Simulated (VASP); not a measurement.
# Where the states of CoSi₂ lie

CoSi₂ in the cubic space group Fm3̄m, with a = 5.311 Å. Calculated in VASP with the r²SCAN functional (11 × 11 × 11 k-points). The cell was relaxed with r²SCAN. Zero is the Fermi level.

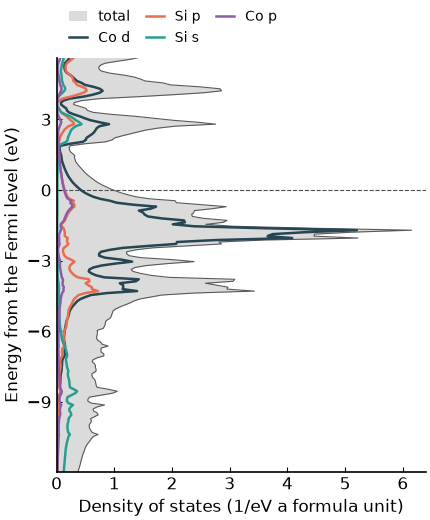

The density of states at the Fermi level is 0.98 per eV and formula unit. The run allowed for magnetic moments and ended with none. The curves by orbital count only what lies inside spheres round the atoms.

Run time: 46 s on 8 MPI ranks of Intel Xeon Platinum 8488C (Sapphire Rapids), shared host (VASP, SCF and DOS, r2SCAN, spin-polarised, CoSi2, 3 atoms, k-mesh 11×11×11, cutoff 400 eV).
